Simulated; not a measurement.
# P_Si in SiC (P6_3mc): charge-transition levels and formation energies, part 2 of 2

Aim: at which Fermi levels does P_Si in SiC (P6_3mc) change its charge? The model is a cell of 108 host atoms with 1 Si taken out and 1 P put in.

Place-levels on r2SCAN runs: charge-transition levels and formation energies with image-charge correction and potential alignment at the atomic sites; PAW set soft_1.

So far: Set-up; The runs of each charge state; place-levels, r2SCAN.

### 3. place-levels, r2SCAN (continued)

Levels between the charges placed, in eV above the valence top:

|  | gap (eV) | (+1/0) | (0/−1) |
| --- | --- | --- | --- |
| r2SCAN | 2.37 | 2.41 | 2.42 |

Corrections by state:

| charge | moment (μB) | image terms and alignment (eV) | band filling (eV) | ε used | over the lowest of its charge, as the program ranks them, band filling apart (eV) |
| --- | --- | --- | --- | --- | --- |
| +1 | 0.0 | 0.175 | - | principal values (10.43, 10.43, 10.95) | 0.000 |
| 0 | 1.0 | 0.000 | -0.064 | - | 0.000 |
| −1 | 0.0 | 0.046 | -0.397 | principal values (10.43, 10.43, 10.95) | 0.000 |
| −1 | 2.0 | 0.037 | - | principal values (10.43, 10.43, 10.95) | 0.019 |

The charged structures listed were also run neutral, and place-levels reads from each pair, by the potential or the spins, how wide the charge is by which they differ; that can be the carrier of either run.

| charge | rms radius (Å) | spread where it is widest against the cell (Å) | wide from (Å) | reading |
| --- | --- | --- | --- | --- |
| +1 | 6.4 | 3.46 | 1.39 | wide |
| −1 | 7.0 | 3.56 | 1.39 | wide |

The neutral runs of these pairs need not share the spin of the lowest neutral state, and very wide values only mean spread over the cell.

From the program's caveats on the states, each cut to its opening words:

- charge +1: how wide its charge is, is not read beside other atoms or cores, and a band state would take no correction
- charge 0 (1 μB): a band-filling correction moves a carrier to the host's band edge, which changes its energy by -0.064 eV
- charge 0 (1 μB): its alignment with the host at atomic sites is doubtful: the mean over the far sites moves by -0.0772 eV from their farther parts to their nearer, more than [...]
- charge 0 (1 μB): its sublattices stand up to 0.0116 Å off the host's, which by the two runs' forces adds about +0.01 eV to its energy against the host's, and moves the band [...]
- charge 0 (1 μB): its moments are held at its close (magnetization.spin_locking), by a field of 0.056 eV a Bohr magneton, and its energy and levels are of the state that this [...]
- charge 0 (1 μB), −1 (2 μB): flagged: stability check not made
- charge −1: it parts from the run at its places by a charge that spreads by about 3.6 Å along one vector (1.4 Å or more is wide), by its potential at epsilon [7.09, 7.09, [...]
- charge −1: a band-filling correction moves a carrier to the host's band edge, which changes its energy by -0.397 eV
- charge −1: its alignment with the host at atomic sites is doubtful: the mean over the far sites moves by -0.1400 eV from their farther parts to their nearer, more than [...]
- charge −1: the host's ions (past the first shell or, of a walk that freed a part, those that it held) aren't shown at rest: they stand up to 0.054 Å off their sites, 0.38 [...]
- charge −1: its sublattices stand up to 0.0427 Å off the host's, which by the two runs' forces adds about +0.07 eV to its energy against the host's, and moves the band [...]
- charge −1: its displacements don't fall off away from the defect: farther atoms stand 0.016 Å off the host's places
- charge −1 (2 μB): it parts from the run at its places by a charge that spreads by about 3.4 Å along one vector (1.4 Å or more is wide), by its potential at epsilon [7.09, 7.09, [...]
- charge −1 (2 μB): its alignment with the host at atomic sites is doubtful: the mean over the far sites moves by -0.1580 eV from their farther parts to their nearer, more than [...]

The host's formation energy from the elements is -0.356 eV per atom; it sets how far the chemical potentials can move.

Limit set by the element alone; other compounds of these elements are not counted. Chemical potentials from the elements' reference states: C 0.00 eV, Si -0.71 eV, P 0.00 eV. Formation energy by charge state (C-rich; gap 2.37 eV):

| charge | at valence top (eV) | at conduction bottom (eV) | correction included (eV) |
| --- | --- | --- | --- |
| +1 | -0.90 | 1.47 | 0.18 |
| 0 | 1.52 | 1.52 | -0.06 |
| −1 | 3.94 | 1.57 | -0.35 |

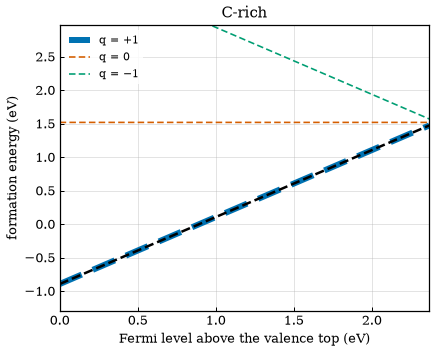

Formation energy against Fermi level; the thick line follows the lowest charge state.

Limit set by the element alone; other compounds of these elements are not counted. Chemical potentials from the elements' reference states: Si 0.00 eV, C -0.71 eV, P 0.00 eV. Formation energy by charge state (Si-rich; gap 2.37 eV):

| charge | at valence top (eV) | at conduction bottom (eV) | correction included (eV) |
| --- | --- | --- | --- |
| +1 | -0.18 | 2.19 | 0.18 |
| 0 | 2.23 | 2.23 | -0.06 |
| −1 | 4.65 | 2.28 | -0.35 |

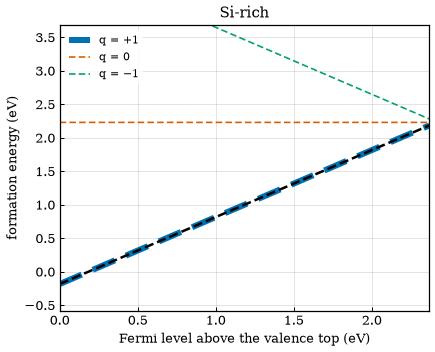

Formation energy against Fermi level; the thick line follows the lowest charge state.

### 4. Effect of the sampling

The relaxations' own energies give the levels at their sampling, for comparison.

Contents of levels.relax_mesh.yaml:

```yaml
host:
  run: host.relax.run
states: [qm1.relax.run, q0_M1.relax.run, qp1.relax.run, qm1_M2.relax.run]
chemical_potentials:
  Si:
    energy: -639.06578
    dataset: <sha256 of the dataset>
  P:
    energy: -759.166194
    dataset: "<sha256 of the dataset>"
```

On the command line:

```bash
$ dft place-levels levels.relax_mesh.yaml -- --threads 4 --pin off --max-ram 15073MiB
```

The log of the run:

```text
[...]
formation energy of charge +1: -0.198 eV with the Fermi level at the valence edge
formation energy of charge 0: +2.224 eV with the Fermi level at the valence edge
formation energy of charge -1: +4.659 eV with the Fermi level at the valence edge
  edges by r2scan, gap 2.378 eV; the host is sampled to repeats of 16.00 Å
[... the lines on each state left out ...]
```

The job ended after 0.15 s (4 threads of Arm Neoverse V2, shared host).

Levels between neighbouring charges, in eV above the valence top:

|  | gap (eV) | (+1/0) | (0/−1) |
| --- | --- | --- | --- |
| one point at (¼, ¼, ¼) | 2.38 | 2.42 | 2.43 |
| a 2×2×2 shifted mesh | 2.37 | 2.41 | 2.42 |

Going from one point at (¼, ¼, ¼) to a 2×2×2 shifted mesh moves formation energies against the elements by up to 0.02 eV; band-filling terms, which differ between samplings, are in these energies.

### 5. What came out

```
gap of the host                                                          : 2.37 eV (r2SCAN)
level (plus 1/0)                                                         : 2.41 eV above the valence top, past the conduction bottom (2.48 eV above the valence top without the band-filling term)
level (0/minus 1)                                                        : 2.42 eV above the valence top, past the conduction bottom (2.75 eV above the valence top without the band-filling term)
lowest of the charges placed, just above the valence top (0.02 eV)       : +1
lowest of the charges placed, just below the conduction bottom (0.02 eV) : +1
lowest formation energy at mid-gap of the charges run, C-rich            : 0.29 eV
lowest formation energy at mid-gap of the charges run, Si-rich           : 1.00 eV
```

In words: Of the charges placed (−1, 0 and +1), +1 is the lowest from 0.02 eV above the valence top to 0.02 eV below the conduction bottom, a gap of 2.37 eV. Charges above +1 were not placed, so these runs say nothing of levels that involve them. States placed: +1 at 0 μB; 0 at 1 μB; −1 at 0 μB and 2 μB. Other spin states or structures, where not listed, weren't placed. The program finds carriers beyond a band edge of the host and adds a band-filling term at charge −1 (-0.40 eV) and 0 (-0.06 eV); steps to such a charge show no bound level, and a defect level inside a band would be read the same way. P is taken at its element; compounds, which aren't counted here, bound the chemical potentials and would shift these formation energies. Going from one point at (¼, ¼, ¼) to a 2×2×2 shifted mesh moves formation energies against the elements by up to 0.02 eV; band-filling terms, which differ between samplings, are in these energies. The program doubts the alignment of potentials for at least one state, a sign that the cell is small. Keep in mind: r2SCAN makes the gap too small and tends to spread out bound carriers; force components of up to 0.25 eV/Å remain in a run at the final settings.

Calculation against experiment:

| quantity | measured | r2SCAN |
| --- | --- | --- |
| band gap (least gap of the host) (eV) | 3.03 | 2.37 (-0.66 eV) |

Measured values from arxiv:1806.04908 (2018).

Verdict: The band gap is off by -0.66 eV: a clear miss. Local and semilocal functionals usually give gaps below the measured ones. Zero-point and thermal motion shift the measured gap.

[Logs are printed without paths, hosts, clocks, repeated set-up lines and the standing remarks that a program may print on its own settings, such as how far it seeks lower states.]

[Hosts, paths, dates, database ids (printed as entryN), source tags and the programs' standing remarks are cut or masked in the printed files.]

[Where a table of states has a column of steps, it counts the stored structures, which are thinned; the runs took as many ionic steps or more.]

[A defect's name tells the site on which it was built; relaxed atoms can leave that site.]

[For some hosts the program warned that the k-mesh of the response run may be too coarse for force constants and the static dielectric constant; such warnings are not shown here.]
